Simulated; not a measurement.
System: BaAg$_{2}$O$_{2}$.

Space group I4_1/amd; the calculation finds a residual pressure of about −3 GPa at this fixed cell. The cell comes from a database of computed structures, not from a measurement.

```cif
data_structure
_symmetry_space_group_name_H-M 'P 1'
_symmetry_Int_Tables_number 1
_cell_length_a 5.8643
_cell_length_b 5.8643
_cell_length_c 10.9020
_cell_angle_alpha 90.000
_cell_angle_beta 90.000
_cell_angle_gamma 90.000
_cell_volume 374.92
loop_
_atom_site_label
_atom_site_type_symbol
_atom_site_fract_x
_atom_site_fract_y
_atom_site_fract_z
_atom_site_occupancy
Ba1 Ba 0.50000 0.50000 0.00000 1
Ba2 Ba 0.00000 0.00000 0.50000 1
Ba3 Ba 0.50000 0.00000 0.25000 1
Ba4 Ba 0.00000 0.50000 0.75000 1
Ag1 Ag 0.00000 0.25000 0.12500 1
Ag2 Ag 0.50000 0.75000 0.62500 1
Ag3 Ag 0.75000 0.50000 0.37500 1
Ag4 Ag 0.25000 0.00000 0.87500 1
Ag5 Ag 0.25000 0.50000 0.37500 1
Ag6 Ag 0.75000 0.00000 0.87500 1
Ag7 Ag 0.00000 0.75000 0.12500 1
Ag8 Ag 0.50000 0.25000 0.62500 1
O1 O 0.50000 0.00000 0.00981 1
O2 O 0.00000 0.50000 0.50981 1
O3 O 0.00000 0.00000 0.25981 1
O4 O 0.50000 0.50000 0.75981 1
O5 O 0.50000 0.50000 0.24019 1
O6 O 0.00000 0.00000 0.74019 1
O7 O 0.50000 0.00000 0.49019 1
O8 O 0.00000 0.50000 0.99019 1
```

The calculation used an electronic-structure code, DFT PBEsol, scalar-relativistic, plane waves, PAW.

### What will a map of ρ − Σ ρ(atoms) show?

Ag–O (2.08 Å): Δρ is −0.010 e/Å³ at the midpoint (close to a masked core, so read it with care). Ba–O (2.62 Å): Δρ is +0.02 e/Å³ at the midpoint. Ag–Ag (2.93 Å): Δρ is +0.006 e/Å³ at the midpoint. Ag–Ba (3.55 Å): Δρ is −0.012 e/Å³ at the midpoint. Over the whole cell, outside the masked cores, the largest gain lies at the edge of the masked core of O, and the largest loss lies at the edge of the masked core of Ag. The rearranged charge, half the integral of |Δρ|, is about 0.21 e an atom. Bader charges: Ba +1.49, Ag +0.37 and O −1.12 e.

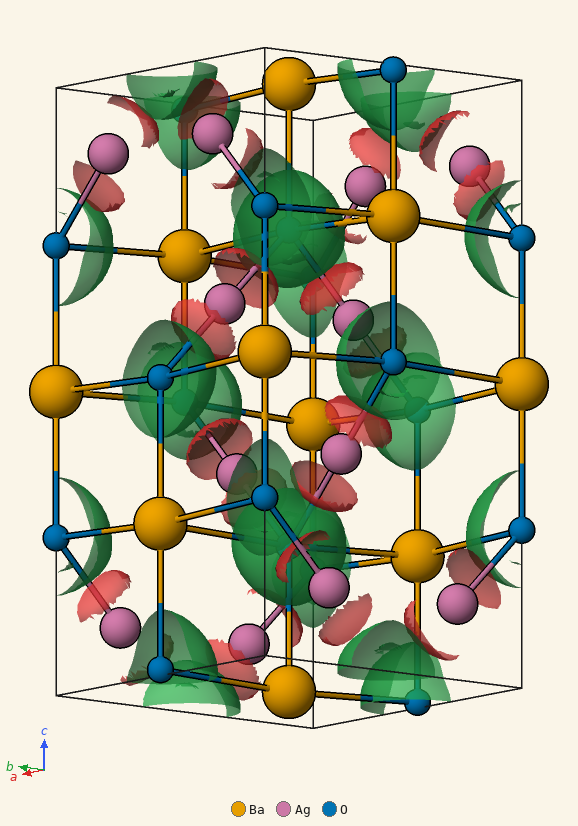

Computed deformation density: green surfaces at +0.05 and red ones at −0.05 e/Å³, in the conventional cell seen at an oblique angle (the regions close to the nuclei are left out).

Cores are masked to 1.0 Å (Ba), 0.9 Å (Ag) and 0.6 Å (O).

In a PAW calculation such maps are meaningful between the atoms, not at the nuclei.

Cost: the run behind this (10 atoms in its input) took 2.6 min of wall time on 2 threads of Intel Xeon at 2.5 GHz (Skylake/Cascade Lake), with a peak memory of 0.68 GiB. Launch command: `dft run input.yaml --threads 2 --pin off --max-ram 4096MiB --backend cpu --events-out ev --progress --plain --runs-dir out`. The host was shared, so the time is rough. The program was a development build.
